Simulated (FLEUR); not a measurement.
# Collinear magnetic orders of LiVS2 with FLEUR

Wanted: the moments of LiVS2 and the energy of each order that was tried.

Calculated with FLEUR MaX-R8.1; PBEsol; all-electron FLAPW, Dirac cores, scalar-relativistic bands.

## 1. Set-up

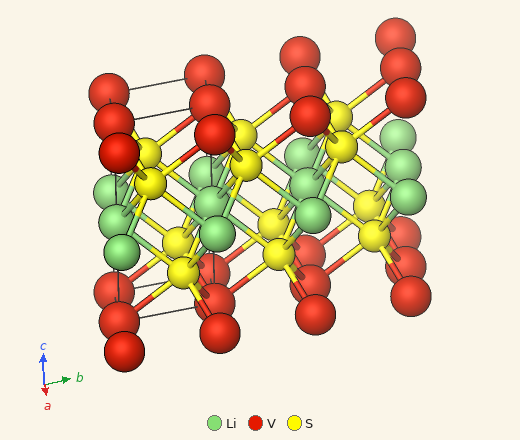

The starting structure, seen slightly off an axis (lithium green, vanadium red, sulfur yellow). 2×3×1 cells are drawn. Bonds to atoms that aren't drawn are left out. Some periodic images of atoms are drawn too.

## 2. Order 1, typed as ferro +

The parallel start comes first: it shows whether parallel moments hold.

inpgen writes inp.xml from crystal.txt; cutoffs, mixing, functional, smearing and local orbitals are then set in the file. The k list default-1 (kpts.xml, not shown) is a Γ-centred 8×8×4 mesh; where the ranks do not divide the number of points, some are split in two of half the weight.

The input, inp.xml:

```
<?xml version="1.0" encoding="UTF-8" standalone="no"?>
<fleurInput fleurInputVersion="0.39">
   <comment>
      LiVS2
   </comment>
   <calculationSetup>
      <cutoffs Kmax="4.24" Gmax="12.7" GmaxXC="12.7" numbands="0"/>
      <scfLoop itmax="130" minDistance="0.00002" maxIterBroyd="15" imix="Anderson" alpha="0.05" precondParam="0.0" spinf="2.0" sdNocoIR="T"/>
      <coreElectrons ctail="T" frcor="F" kcrel="0" coretail_lmax="0"/>
      <xcFunctional name="PBEs" relativisticCorrections="F"/>
      <magnetism jspins="2"/>
      <soc l_soc="F" theta="0.0" phi="0.0" spav="F"/>
      <expertModes spex="0" secvar="F"/>
      <geometryOptimization l_f="F" forcealpha="1.0" forcemix="BFGS" epsdisp="0.00001" epsforce="0.00001"/>
      <ldaU l_linMix="F" mixParam="0.05" spinf="1.0"/>
   </calculationSetup>
   <cell>
      <bzIntegration valenceElectrons="26.0" mode="hist" fermiSmearingEnergy="0.00293995">
         <kPointListSelection listName="default-1"/>
         <xi:include xmlns:xi="http://www.w3.org/2001/XInclude" href="kpts.xml"> </xi:include>
      </bzIntegration>
      <xi:include xmlns:xi="http://www.w3.org/2001/XInclude" href="sym.xml"> </xi:include>
      <bulkLattice scale="1.0">
         <bravaisMatrix>
            <row-1>    6.3878412189664822     0.0000000000000000     0.0000000000000000</row-1>
            <row-2>   -3.1939206094926900     5.5320327709778985     0.0000000000000000</row-2>
            <row-3>    0.0000000000000000     0.0000000000000000    11.5993279254072590</row-3>
         </bravaisMatrix>
      </bulkLattice>
   </cell>
   <atomSpecies>
      <species name="Lithium (Li)" element="Li" atomicNumber="3">
         <mtSphere radius="2.8" gridPoints="925" logIncrement="0.011"/>
         <atomicCutoffs lmax="10" lnonsphr="8"/>
         <electronConfig flipSpins="F">
            <coreConfig>(1s1/2)</coreConfig>
            <valenceConfig>(2s1/2)</valenceConfig>
            <stateOccupation state="(2s1/2)" spinUp="0.500000" spinDown="0.500000"/>
         </electronConfig>
         <energyParameters s="2" p="2" d="3" f="4"/>
      </species>
      <species name="Vanadium (2.002" element="V" atomicNumber="23">
         <mtSphere radius="2.71" gridPoints="895" logIncrement="0.014"/>
         <atomicCutoffs lmax="10" lnonsphr="8"/>
         <electronConfig flipSpins="F">
            <coreConfig>(1s1/2) (2s1/2) (2p1/2) (2p3/2)</coreConfig>
            <valenceConfig>(3s1/2) (3p1/2) (3p3/2) (4s1/2) (3d3/2) (3d5/2)</valenceConfig>
            <stateOccupation state="(3d3/2)" spinUp="0.701" spinDown="0.499"/>
            <stateOccupation state="(3d5/2)" spinUp="1.8" spinDown="0.0"/>
         </electronConfig>
         <energyParameters s="4" p="4" d="3" f="4"/>
         <lo type="SCLO" l="0" n="3" eDeriv="0"/>
         <lo type="SCLO" l="1" n="3" eDeriv="0"/>
      </species>
      <species name="Sulfur (S)" element="S" atomicNumber="16">
         <mtSphere radius="1.77" gridPoints="585" logIncrement="0.02"/>
         <atomicCutoffs lmax="6" lnonsphr="4"/>
         <electronConfig flipSpins="F">
            <coreConfig>(1s1/2) (2s1/2) (2p1/2) (2p3/2)</coreConfig>
            <valenceConfig>(3s1/2) (3p1/2) (3p3/2)</valenceConfig>
            <stateOccupation state="(3p1/2)" spinUp="0.666667" spinDown="0.666667"/>
            <stateOccupation state="(3p3/2)" spinUp="1.333333" spinDown="1.333333"/>
         </electronConfig>
         <energyParameters s="3" p="3" d="3" f="4"/>
      </species>
   </atomSpecies>
   <atomGroups>
      <atomGroup species="Lithium (Li)">
         <relPos label="                   1">.0000000000 .0000000000 1.000/2.000</relPos>
         <force calculate="T" relaxXYZ="TTT"/>
      </atomGroup>
      <atomGroup species="Vanadium (2.002">
         <relPos label="                   2">.0000000000 .0000000000 .0000000000</relPos>
         <force calculate="T" relaxXYZ="TTT"/>
      </atomGroup>
      <atomGroup species="Sulfur (S)">
         <relPos label="                   3">1.000/3.000 -1.000/3.000 .2350000000</relPos>
         <relPos label="                   4">-1.000/3.000 1.000/3.000 -.2350000000</relPos>
         <force calculate="T" relaxXYZ="TTT"/>
      </atomGroup>
   </atomGroups>
   <output dos="F" band="F" slice="F">
      <bandDOS minEnergy="-.5*Htr" maxEnergy="0.5*Htr" sigma="0.015" storeEVData="T"/>
      <plotting iplot="0" polar="F">
         <plot TwoD="T" vec1="  1.0  0.0  0.0" vec2="  0.0  1.0  0.0" vec3="  0.0  0.0  1.0" zero="  0.0  0.0  0.0" file="plot"/>
      </plotting>
      <moessbauerParams electricFieldGradient="F" isomerShift="F" coreHyperfine="F" valenceHyperfine="F"/>
   </output>
</fleurInput>
```

The input, crystal.txt:

```
LiVS2
&input film=F cartesian=F /
3.38029999999  0.00000000000  0.00000000000
-1.69015000000  2.92742567241  0.00000000000
0.00000000000  0.00000000000  6.13810000000
1.8897261246
1.0 1.0 1.0

4
3 0.00000000000  0.00000000000  0.50000000000
23 0.00000000000  0.00000000000  0.00000000000 : 2.002
16 0.33333333333  0.66666666667  0.23500000000
16 0.66666666667  0.33333333333  0.76500000000

&kpt div1=8 div2=8 div3=4 gamma=T /
```

On the command line:

```
> OMP_NUM_THREADS=1 inpgen -f crystal.txt > inpgen.log  # inp.xml is then edited as shown
> OMP_NUM_THREADS=1 mpirun -n 4 fleur_MPI > fleur.log
```

Log:

```text
Welcome to FLEUR        (www.flapw.de)
      MaX-Release 8.1          (www.max-centre.eu)

 ========== k-point set info ==========
 Selected k-point list: default-1
 k-point list type: mesh
 0 x 0 x 0
 Number of k points: 36

 ------------Calculation Setup---------------------------
 Number of MPI-tasks      :            4
 Number of PE/node        :            4
 Number of OMP-threads    :            1
 k-points in parallel     :            4
 pe's per k-point         :            1
 No of k-point loops      :            9
 Eigenvalue solver        :       lapack
 Number of basis functions:          592
 Approximate size of matrices (H+S) per k-point:         0.005 GB
 --------------------------------------------------------
Nuclear radius smaller than smallest radial mesh point for atom type 1 -- skipping its core isomer shift
 Iteration:     1   Distance:      10.41373986 me/bohr^3
Nuclear radius smaller than smallest radial mesh point for atom type 1 -- skipping its core isomer shift
 Iteration:     2   Distance:       9.07804585 me/bohr^3
Nuclear radius smaller than smallest radial mesh point for atom type 1 -- skipping its core isomer shift
 Iteration:     3   Distance:       5.61370683 me/bohr^3
Nuclear radius smaller than smallest radial mesh point for atom type 1 -- skipping its core isomer shift
 Iteration:     4   Distance:       4.44297727 me/bohr^3
Nuclear radius smaller than smallest radial mesh point for atom type 1 -- skipping its core isomer shift
 Iteration:     5   Distance:       2.86410393 me/bohr^3
Nuclear radius smaller than smallest radial mesh point for atom type 1 -- skipping its core isomer shift
 Iteration:     6   Distance:       0.86704841 me/bohr^3
Nuclear radius smaller than smallest radial mesh point for atom type 1 -- skipping its core isomer shift
 Iteration:     7   Distance:       0.65607976 me/bohr^3
Nuclear radius smaller than smallest radial mesh point for atom type 1 -- skipping its core isomer shift
 Iteration:     8   Distance:       0.40394380 me/bohr^3
Nuclear radius smaller than smallest radial mesh point for atom type 1 -- skipping its core isomer shift
 Iteration:     9   Distance:       0.32816146 me/bohr^3
Nuclear radius smaller than smallest radial mesh point for atom type 1 -- skipping its core isomer shift
 Iteration:    10   Distance:       0.17974883 me/bohr^3
Nuclear radius smaller than smallest radial mesh point for atom type 1 -- skipping its core isomer shift
[... 13 iterations left out ...]
 Iteration:    24   Distance:       0.00180850 me/bohr^3
Nuclear radius smaller than smallest radial mesh point for atom type 1 -- skipping its core isomer shift
 Iteration:    25   Distance:       0.00061996 me/bohr^3
Nuclear radius smaller than smallest radial mesh point for atom type 1 -- skipping its core isomer shift
 Iteration:    26   Distance:       0.00063205 me/bohr^3
Nuclear radius smaller than smallest radial mesh point for atom type 1 -- skipping its core isomer shift
 Iteration:    27   Distance:       0.00006438 me/bohr^3
Nuclear radius smaller than smallest radial mesh point for atom type 1 -- skipping its core isomer shift
 Iteration:    28   Distance:       0.00018707 me/bohr^3
Nuclear radius smaller than smallest radial mesh point for atom type 1 -- skipping its core isomer shift
 Iteration:    29   Distance:       0.00003773 me/bohr^3
Nuclear radius smaller than smallest radial mesh point for atom type 1 -- skipping its core isomer shift
 Iteration:    30   Distance:       0.00003388 me/bohr^3
Nuclear radius smaller than smallest radial mesh point for atom type 1 -- skipping its core isomer shift
 Iteration:    31   Distance:       0.00002551 me/bohr^3
Nuclear radius smaller than smallest radial mesh point for atom type 1 -- skipping its core isomer shift
 Iteration:    32   Distance:       0.00002372 me/bohr^3
Nuclear radius smaller than smallest radial mesh point for atom type 1 -- skipping its core isomer shift
 Iteration:    33   Distance:       0.00001427 me/bohr^3

 ********************************************************************
 Run finished successfully
 Stop message:
   all done
 ********************************************************************

--- out.xml (last complete iteration) ---
<iteration numberForCurrentRun="   33" overallNumber="   33">
         [... left out ...]
         <bandgap value="0.0000114515" units="eV"/>
         <sumValenceSingleParticleEnergies value="-9.6414087116" units="Htr"/>
         <FermiEnergy value="0.2798286690" units="Htr"/>
         <valenceDensity>
            <mtCharges spin="1">
               <mtCharge atomType="1" total="0.6252740" s="0.1452512" p="0.2992656" d="0.1272467" f="0.0381439"/>
               <mtCharge atomType="2" total="7.0034632" s="1.2055408" p="3.3030725" d="2.4154734" f="0.0614219"/>
               <mtCharge atomType="3" total="1.5509378" s="0.5629948" p="0.9704926" d="0.0163916" f="0.0009291"/>
            </mtCharges>
            <mtCharges spin="2">
               <mtCharge atomType="1" total="0.6094486" s="0.1441556" p="0.2934625" d="0.1207426" f="0.0362640"/>
               <mtCharge atomType="2" total="5.5515853" s="1.1885694" p="3.2859731" d="1.0015160" f="0.0567464"/>
               <mtCharge atomType="3" total="1.5579276" s="0.5634538" p="0.9835833" d="0.0103772" f="0.0004481"/>
            </mtCharges>
            <spinDependentCharge spin="1" total="13.7690938" interstitial="3.0384810" mtSpheres="10.7306128"/>
            <spinDependentCharge spin="2" total="12.2309062" interstitial="2.9540170" mtSpheres="9.2768892"/>
            <totalCharge value="26.0000000000"/>
         </valenceDensity>
         [... left out ...]
         <allElectronCharges>
            <spinDependentCharge spin="1" total="29.7690937" interstitial="3.0399273" mtSpheres="26.7291664"/>
            <spinDependentCharge spin="2" total="28.2309062" interstitial="2.9554629" mtSpheres="25.2754433"/>
            <totalCharge value="57.9999999640"/>
         </allElectronCharges>
         <magneticMomentsInMTSpheres units="muBohr">
            <globalMagMoment atomType="1" vec="0.00000   0.00000   0.01582"/>
            <localMagMoment atomType="1" vec="0.00000   0.00000   0.01582"/>
            <globalMagMoment atomType="2" vec="0.00000   0.00000   1.45188"/>
            <localMagMoment atomType="2" vec="0.00000   0.00000   1.45188"/>
            <globalMagMoment atomType="3" vec="0.00000   0.00000  -0.00699"/>
            <localMagMoment atomType="3" vec="0.00000   0.00000  -0.00699"/>
         </magneticMomentsInMTSpheres>
         <moessbauerParams unitsHFF="kG" unitsIS="e/bohr^3" unitsEFG="Htr/bohr^2">
         </moessbauerParams>
         <totalEnergy value="    -1753.0821322322" units="Htr">
            <sumOfEigenvalues value="     -999.6158047591">
               <coreElectrons value="-989.9743960475"/>
               <valenceElectrons value="-9.6414087116"/>
            </sumOfEigenvalues>
            <densityCoulombPotentialIntegral value="-2639.8079027797"/>
            <densityEffectivePotentialIntegral value="-2765.6249368177"/>
            <chargeDenXCDenIntegral value="-96.2816654170"/>
            <FockExchangeEnergyValence value="0.0000000000"/>
            <FockExchangeEnergyCore value="0.0000000000"/>
            <atomTypeDependentContributions atomType="1">
               <electronNucleiInteractionDifferentMTs value="8.8669372336"/>
               <MadelungTerm value="-0.3740045420"/>
            </atomTypeDependentContributions>
            <atomTypeDependentContributions atomType="2">
               <electronNucleiInteractionDifferentMTs value="1130.0144337414"/>
               <MadelungTerm value="-4.8949565050"/>
            </atomTypeDependentContributions>
            <atomTypeDependentContributions atomType="3">
               <electronNucleiInteractionDifferentMTs value="932.6225490265"/>
               <MadelungTerm value="-26.1327664355"/>
            </atomTypeDependentContributions>
            <tkbTimesEntropy value="0.0028471281"/>
            <freeEnergy value="-1753.0849793603"/>
            <extrapolationTo0K value="-1753.0835557962"/>
         </totalEnergy>
         <densityConvergence units="me/bohr^3">
            <chargeDensity spin="1" distance="0.0000085461"/>
            <chargeDensity spin="2" distance="0.0000085038"/>
            <overallChargeDensity distance="0.0000093243"/>
            <spinDensity distance="0.0000142744"/>
         </densityConvergence>
      </iteration>
```

Run time: 66 s. Hardware: 4 MPI ranks of Arm Neoverse V2, shared host; peak memory 0.34 GiB; 4.4 min of CPU time.

Spin moment in the muffin-tin sphere by atom:

```
atom  spin moment in the muffin-tin sphere (μB)
 Li1                                       0.02
  V2                                       1.45
  S3                                      -0.01
  S4                                      -0.01
```

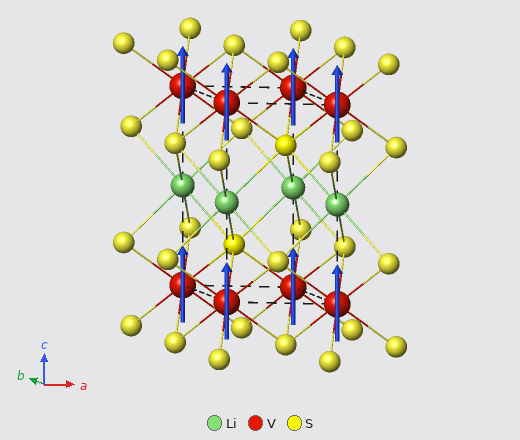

Spin moment in the muffin-tin sphere as arrows, the longest 1.45 μB. Up and down stand for the sign. Arrows give size and sign along the axis of quantisation, drawn up and down the page. Some periodic images of atoms are drawn too.

Numbers from this step:

```
free energy                                                       : -47703.8725 eV
program's band gap on this mesh (in a metal only a level spacing) : 1.15e-5 eV
magnetization                                                     : 1.538 μB
final state                                                       : ferromagnetic
```

After 33 cycles the largest moment stands at 1.45 μB.

(Continued in part 2 of 3.)

[Logs and program files are shortened in this print: banners, set-up blocks, solver, clock and traceback lines can be left out without a mark of their own.]

[Logs are printed without paths, hosts, clocks, repeated set-up lines and the standing remarks that a program may print on its own settings, such as how far it seeks lower states.]

[Hosts, paths, dates, database ids (printed as entryN), source tags and the programs' standing remarks are cut or masked in the printed files.]

[Where a cell is said to come from a database of computed structures, the database is the Materials Project.]
